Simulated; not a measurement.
Run report: Os, geometry relaxation (part 1 of 2)

System: Os (P6₃/mmc, 2 atoms in the cell).
Method: DFT PBEsol, scalar-relativistic, plane waves, PAW, no spin polarisation.

The structure was made by swapping elements on the sites of another compound; it need not be a known phase. It belongs to a series of runs on one base structure; here: Ru -> Os on all its sites, cell and atoms relaxed. Figures and captions count atoms from 1; the log counts them from 0 in places.

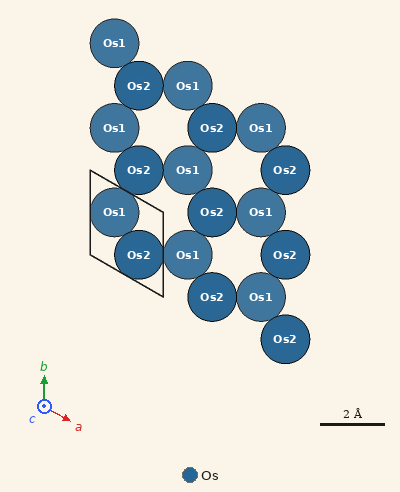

The starting structure (spheres-only view of the cell of the calculation, repeated 3 × 3 × 1, along the c axis; atoms are numbered from 1 in the order of the input).

### Input file
```yaml
crystal:
  lattice:
    - [2.6642868946, 0.0, 0.0]
    - [-1.3321434473, 2.3073401337, 0.0]
    - [0.0, 0.0, 4.2121120382]
  atoms:
    - { symbol: Os, position: [0.3333333333, 0.6666666667, 0.25] }
    - { symbol: Os, position: [0.6666666667, 0.3333333333, 0.75] }
basis:
  ecutwfc: 420
kpoints:
  mp_grid: { grid: [12, 12, 6] }
hamiltonian:
  xc: pbesol
scf:
  occupations: { method: gaussian, width: 0.1 }
output:
  forces: true
  stress: true
  eigenvalues: true
relax:
  adjacent_minimum: "off"
  f_tol: 0.05
  max_steps: 60
  cell: { stress_tol: 0.5 }
```

Machine: 1 thread of Arm Neoverse V2, 24 GiB of memory available, shared host.

Run as:
```bash
dft run input.yaml --threads 1 --pin off --max-ram 2560MiB --backend cpu --events-out ev --progress --plain --runs-dir out
```

### The program's output
```
Engine: dft, aarch64-unknown-linux-gnu
Pseudopotentials: kind: paw
Pseudopotential: Os, paw, valence charge 16, recommended cutoff 420 eV (normal), Os.paw
Functional definition: PBEsol
  exchange = pbesol_x
  correlation = pbesol_c
Crystal: 2 atoms, lattice volume = 25.894 Å³
Basis set: ecut = 420 eV, 537 PW (Γ), exchange–correlation on 36×36×60 points (8 copies of the dense FFT grid, shifted against one another)
Bands: 20, of which v1, the nominal top of the filled ones, is band 16 counted from 1 (15 counted from 0)
Symmetry: 24 space group operations
Space group: P63/mmc (ITA 194), of the structure as read, at distance tolerance 3.0e-5 Å
k-points: 76 of 864
Non-local potential: Os, projectors of the file, l = 0: 3, l = 1: 2, l = 2: 2, l = 3: 1
PAW form: soft (Blöchl's): semilocal exchange-correlation on the pseudo side does not see the compensation charge
PAW frozen core: Os, regenerated for the run's functional, and the local potential with it (the file was generated under x = pbe(κ = 0.804, μ = 0.2195149727645171), c = pbe(β = 0.06672455060314922))
PAW one-centre angular grid: Os, 590 points (default); XC on 64 Gauss nodes
Initial density: superposition of atomic densities (neutral atoms: chi_scale 0, normalization atom), corrected by the library's trained network
Initial wavefunctions: pseudopotential atomic-orbital guess
Functional: x = pbesol(κ = 0.804, μ = 0.12345679012345678), c = pbesol(β = 0.046)
SCF iter   1: F=—  HF=-22501.923618 eV  |F-HF|=—  |Δ(HF+E_count)|=         —  Δρ=1.11e-2  dr2=1.42e-2  ethr=1.77e-3  ⟨swp⟩=4.8  Hψ=6064  notcnv=0
preconditioner: auto → none  [metal: Δε(μ)=0.005 eV  Ē_g=7.621 eV  σ=0.100 eV  W_gap=0.03  n_scr=8 (ndim 8)  ℏωp=29.2 eV  f_vac=0.000  D(μ)=1.19/eV (n_scr^D=8)  sad-step TF]
SCF iter   2: F=—  HF=-22501.922673 eV  |F-HF|=—  |Δ(HF+E_count)|=   9.44e-4  Δρ=6.27e-3  dr2=4.38e-3  ethr=4.44e-5  ⟨swp⟩=1.3  Hψ=2271  notcnv=0
SCF iter   3: F=—  HF=-22501.922318 eV  |F-HF|=—  |Δ(HF+E_count)|=   3.55e-4  Δρ=3.24e-4  dr2=1.86e-5  ethr=1.37e-5  ⟨swp⟩=2.0  Hψ=2094  notcnv=0
SCF iter   4: F=—  HF=-22501.922333 eV  |F-HF|=—  |Δ(HF+E_count)|=   1.50e-5  Δρ=6.50e-5  dr2=7.36e-7  ethr=5.82e-8  ⟨swp⟩=2.4  Hψ=2640  notcnv=0
iter 5 did not close the SCF: its close was put off for the readings that it lacked (scf_convergence_deferred on its scf_iter line)
SCF iter   5: F=-22501.922333 eV  HF=-22501.922333 eV  |F-HF|=8.26e-9  |Δ(HF+E_count)|=   2.15e-7  Δρ=8.24e-6  dr2=1.32e-8  ethr=2.30e-9  ⟨swp⟩=2.7  Hψ=2473  notcnv=0
SCF iter   6: F=-22501.922333 eV  HF=-22501.922333 eV  |F-HF|=2.00e-10  |Δ(HF+E_count)|=   3.70e-9  Δρ=1.26e-6  dr2=3.02e-10  ethr=4.12e-11  ⟨swp⟩=2.6  Hψ=5098  notcnv=0
SCF 1 converged in 6 iterations: F = -22501.922333 eV  dr2 = 3.02e-10
  greatest PAW one-centre occupation: 1.000 electrons in one spin orbital (limit 2), on the Os atom at site 1 (counted from 0), in its partial waves of l = 0
relax step   1: F+E_penalty+E_count = -22501.92233294 eV  Δ(F+E_penalty+E_count) = +0.000e0 eV  max|allowed force component| = 9.252e-17 eV/Å  Δτ_max = 0.0000 Å  P = +36.005 GPa  Ω = 25.894 Å³  (6 SCF iters, dr2 threshold 1.00e-7 eV, accepted)
Crystal: 2 atoms, lattice volume = 29.872 Å³
Basis set: ecut = 420 eV, 591 PW (Γ), exchange–correlation on 36×36×60 points (8 copies of the dense FFT grid, shifted against one another)
Initial density: handed on by an earlier stage of this run
Initial wavefunctions: those handed on with the density
iter 1 solved again at ethr=1.44e-5 eV; its pass at ethr=3.10e-3 eV (dr2=4.61e-3 eV) is discarded
SCF iter   1: F=—  HF=-22501.932243 eV  |F-HF|=—  |Δ(HF+E_count)|=         —  Δρ=6.32e-3  dr2=4.43e-3  ethr=1.44e-5  ⟨swp⟩=2.1  Hψ=8842  notcnv=0
preconditioner: auto → none  [metal: Δε(μ)=0.026 eV  Ē_g=6.289 eV  σ=0.100 eV  W_gap=0.15  n_scr=8 (ndim 8)  ℏωp=27.2 eV  f_vac=0.000  D(μ)=1.39/eV (n_scr^D=10)]
SCF iter   2: F=—  HF=-22501.933932 eV  |F-HF|=—  |Δ(HF+E_count)|=   1.69e-3  Δρ=3.00e-3  dr2=8.96e-4  ethr=1.39e-5  ⟨swp⟩=1.0  Hψ=1520  notcnv=0
SCF iter   3: F=—  HF=-22501.934584 eV  |F-HF|=—  |Δ(HF+E_count)|=   6.52e-4  Δρ=1.88e-4  dr2=7.73e-6  ethr=2.80e-6  ⟨swp⟩=1.0  Hψ=1545  notcnv=0
SCF iter   4: F=—  HF=-22501.934596 eV  |F-HF|=—  |Δ(HF+E_count)|=   1.14e-5  Δρ=3.79e-5  dr2=1.18e-7  ethr=2.42e-8  ⟨swp⟩=2.0  Hψ=2612  notcnv=0
iter 5 did not close the SCF: its close was put off for the readings that it lacked (scf_convergence_deferred on its scf_iter line)
SCF iter   5: F=-22501.934596 eV  HF=-22501.934596 eV  |F-HF|=2.22e-10  |Δ(HF+E_count)|=   5.51e-8  Δρ=7.71e-6  dr2=3.92e-9  ethr=3.68e-10  ⟨swp⟩=2.0  Hψ=2058  notcnv=0
SCF iter   6: F=-22501.934596 eV  HF=-22501.934596 eV  |F-HF|=5.46e-11  |Δ(HF+E_count)|=  2.04e-10  Δρ=8.68e-7  dr2=9.39e-11  ethr=1.22e-11  ⟨swp⟩=1.0  Hψ=4449  notcnv=0
SCF 2 converged in 6 iterations: F = -22501.934596 eV  dr2 = 9.39e-11
relax step   2: F+E_penalty+E_count = -22501.93459563 eV  Δ(F+E_penalty+E_count) = -1.226e-2 eV  max|allowed force component| = 6.014e-17 eV/Å  Δτ_max = 0.0000 Å  P = -26.448 GPa  Ω = 29.872 Å³  energy of the carried Pulay correction = -2.107e-3 eV  (6 SCF iters, dr2 threshold 2.00e-7 eV, accepted)
Crystal: 2 atoms, lattice volume = 28.045 Å³
Basis set: ecut = 420 eV, 549 PW (Γ), exchange–correlation on 36×36×60 points (8 copies of the dense FFT grid, shifted against one another)
iter 1 solved again at ethr=3.27e-6 eV; its pass at ethr=3.10e-3 eV (dr2=1.05e-3 eV) is discarded
SCF iter   1: F=—  HF=-22502.116601 eV  |F-HF|=—  |Δ(HF+E_count)|=         —  Δρ=2.93e-3  dr2=1.02e-3  ethr=3.27e-6  ⟨swp⟩=2.1  Hψ=8921  notcnv=0
preconditioner: auto → none  [metal: Δε(μ)=0.025 eV  Ē_g=6.850 eV  σ=0.100 eV  W_gap=0.14  n_scr=8 (ndim 8)  ℏωp=28.0 eV  f_vac=0.000  D(μ)=1.28/eV (n_scr^D=8)]
SCF iter   2: F=—  HF=-22502.116747 eV  |F-HF|=—  |Δ(HF+E_count)|=   1.46e-4  Δρ=1.36e-3  dr2=1.73e-4  ethr=3.19e-6  ⟨swp⟩=2.0  Hψ=2083  notcnv=0
SCF iter   3: F=—  HF=-22502.116848 eV  |F-HF|=—  |Δ(HF+E_count)|=   1.01e-4  Δρ=1.34e-4  dr2=3.41e-6  ethr=5.40e-7  ⟨swp⟩=1.2  Hψ=1702  notcnv=0
iter 4 did not close the SCF: its close was put off for the readings that it lacked (scf_convergence_deferred on its scf_iter line)
SCF iter   4: F=-22502.116848 eV  HF=-22502.116848 eV  |F-HF|=1.90e-8  |Δ(HF+E_count)|=   2.18e-7  Δρ=2.09e-5  dr2=3.08e-8  ethr=1.07e-8  ⟨swp⟩=2.7  Hψ=2711  notcnv=0
iter 5 did not close the SCF: its close was put off for the readings that it lacked (scf_convergence_deferred on its scf_iter line)
SCF iter   5: F=-22502.116848 eV  HF=-22502.116848 eV  |F-HF|=1.13e-10  |Δ(HF+E_count)|=   2.08e-8  Δρ=1.61e-6  dr2=4.02e-10  ethr=9.64e-11  ⟨swp⟩=2.0  Hψ=1721  notcnv=0
SCF iter   6: F=-22502.116848 eV  HF=-22502.116848 eV  |F-HF|=7.28e-12  |Δ(HF+E_count)|=  2.91e-11  Δρ=2.57e-7  dr2=8.03e-12  ethr=1.26e-12  ⟨swp⟩=1.0  Hψ=4130  notcnv=0
SCF 3 converged in 6 iterations: F = -22502.116848 eV  dr2 = 8.03e-12
relax step   3: F+E_penalty+E_count = -22502.11684850 eV  Δ(F+E_penalty+E_count) = -1.823e-1 eV  max|allowed force component| = 1.388e-16 eV/Å  Δτ_max = 0.0000 Å  P = -3.969 GPa  Ω = 28.045 Å³  energy of the carried Pulay correction = -1.179e-3 eV  (6 SCF iters, dr2 threshold 2.00e-7 eV, accepted)
Crystal: 2 atoms, lattice volume = 27.790 Å³
iter 1 solved again at ethr=5.47e-8 eV; its pass at ethr=3.10e-3 eV (dr2=1.75e-5 eV) is discarded
SCF iter   1: F=—  HF=-22502.120224 eV  |F-HF|=—  |Δ(HF+E_count)|=         —  Δρ=4.10e-4  dr2=1.70e-5  ethr=5.47e-8  ⟨swp⟩=3.0  Hψ=8811  notcnv=0
preconditioner: auto → none  [metal: Δε(μ)=0.025 eV  Ē_g=6.929 eV  σ=0.100 eV  W_gap=0.14  n_scr=8 (ndim 8)  ℏωp=28.2 eV  f_vac=0.000  D(μ)=1.27/eV (n_scr^D=8)]
SCF iter   2: F=—  HF=-22502.120247 eV  |F-HF|=—  |Δ(HF+E_count)|=   2.29e-5  Δρ=1.95e-4  dr2=3.38e-6  ethr=5.32e-8  ⟨swp⟩=1.0  Hψ=1521  notcnv=0
iter 3 did not close the SCF: its close was put off for the readings that it lacked (scf_convergence_deferred on its scf_iter line)
SCF iter   3: F=-22502.120250 eV  HF=-22502.120250 eV  |F-HF|=1.21e-8  |Δ(HF+E_count)|=   2.57e-6  Δρ=1.17e-5  dr2=2.68e-8  ethr=1.05e-8  ⟨swp⟩=1.1  Hψ=1580  notcnv=0
iter 4 did not close the SCF: its close was put off for the readings that it lacked (scf_convergence_deferred on its scf_iter line)
SCF iter   4: F=-22502.120250 eV  HF=-22502.120250 eV  |F-HF|=8.73e-11  |Δ(HF+E_count)|=   3.52e-9  Δρ=2.88e-6  dr2=6.53e-10  ethr=8.39e-11  ⟨swp⟩=2.0  Hψ=2604  notcnv=0
iter 5 did not close the SCF: its close was put off for the readings that it lacked (scf_convergence_deferred on its scf_iter line)
SCF iter   5: F=-22502.120250 eV  HF=-22502.120250 eV  |F-HF|=3.64e-12  |Δ(HF+E_count)|=  1.56e-10  Δρ=4.09e-7  dr2=1.35e-11  ethr=2.04e-12  ⟨swp⟩=2.2  Hψ=2123  notcnv=0
SCF iter   6: F=-22502.120250 eV  HF=-22502.120250 eV  |F-HF|=7.28e-12  |Δ(HF+E_count)|=  3.64e-12  Δρ=4.22e-8  dr2=2.87e-13  ethr=1.00e-12  ⟨swp⟩=1.0  Hψ=3344  notcnv=0
SCF 4 converged in 6 iterations: F = -22502.120250 eV  dr2 = 2.87e-13
relax step   4: F+E_penalty+E_count = -22502.12024990 eV  Δ(F+E_penalty+E_count) = -3.401e-3 eV  max|allowed force component| = 7.401e-17 eV/Å  Δτ_max = 0.0000 Å  P = -0.102 GPa  Ω = 27.790 Å³  energy of the carried Pulay correction = -1.044e-3 eV  (6 SCF iters, dr2 threshold 2.00e-7 eV, accepted)
Basis set: ecut = 420 eV, 537 PW (Γ), exchange–correlation on 40×40×60 points (8 copies of the dense FFT grid, shifted against one another)
Initial wavefunctions: pseudopotential atomic-orbital guess (no wavefunctions were taken with the density)
iter 1 solved again at ethr=2.00e-8 eV; its pass at ethr=3.10e-3 eV (dr2=6.40e-6 eV) is discarded
SCF iter   1: F=—  HF=-22502.120934 eV  |F-HF|=—  |Δ(HF+E_count)|=         —  Δρ=5.88e-4  dr2=3.16e-6  ethr=2.00e-8  ⟨swp⟩=3.0  Hψ=10137  notcnv=0
preconditioner: auto → none  [metal: Δε(μ)=0.024 eV  Ē_g=6.929 eV  σ=0.100 eV  W_gap=0.14  n_scr=8 (ndim 8)  ℏωp=28.2 eV  f_vac=0.000  D(μ)=1.27/eV (n_scr^D=8)]
SCF iter   2: F=—  HF=-22502.120974 eV  |F-HF|=—  |Δ(HF+E_count)|=   3.93e-5  Δρ=2.93e-4  dr2=7.27e-7  ethr=9.86e-9  ⟨swp⟩=1.0  Hψ=1521  notcnv=0
SCF iter   3: F=—  HF=-22502.120981 eV  |F-HF|=—  |Δ(HF+E_count)|=   6.87e-6  Δρ=1.10e-5  dr2=8.84e-9  ethr=2.27e-9  ⟨swp⟩=1.0  Hψ=1520  notcnv=0
iter 4 did not close the SCF: its close was put off for the readings that it lacked (scf_convergence_deferred on its scf_iter line)
SCF iter   4: F=-22502.120981 eV  HF=-22502.120981 eV  |F-HF|=3.46e-10  |Δ(HF+E_count)|=   4.53e-9  Δρ=2.53e-6  dr2=1.65e-10  ethr=2.76e-11  ⟨swp⟩=2.0  Hψ=2615  notcnv=0
iter 5 did not close the SCF: its close was put off for the readings that it lacked (scf_convergence_deferred on its scf_iter line)
SCF iter   5: F=-22502.120981 eV  HF=-22502.120981 eV  |F-HF|=0.00e0  |Δ(HF+E_count)|=  3.67e-10  Δρ=2.73e-7  dr2=1.65e-12  ethr=1.00e-12  ⟨swp⟩=1.0  Hψ=1520  notcnv=0
SCF iter   6: F=-22502.120981 eV  HF=-22502.120981 eV  |F-HF|=7.28e-12  |Δ(HF+E_count)|=  7.28e-12  Δρ=1.81e-8  dr2=1.30e-14  ethr=1.00e-12  ⟨swp⟩=1.2  Hψ=3375  notcnv=0
SCF 5 converged in 6 iterations: F = -22502.120981 eV  dr2 = 1.30e-14
relax step   5: F+E_penalty+E_count = -22502.12098052 eV  Δ(F+E_penalty+E_count) = -7.306e-4 eV  max|allowed force component| = 7.401e-17 eV/Å  Δτ_max = 0.0000 Å  P = -0.146 GPa  Ω = 27.790 Å³  stress off target by 1.63e-1 GPa  SCF on the basis re-selected at this cell (its energy is not comparable with the rows above)  (6 SCF iters)
```

Run time: the PBEsol cell relaxation behind this (2 atoms in its input) took 8.2 s on one thread of Arm Neoverse V2. The machine was shared with other jobs. The program was a development build.
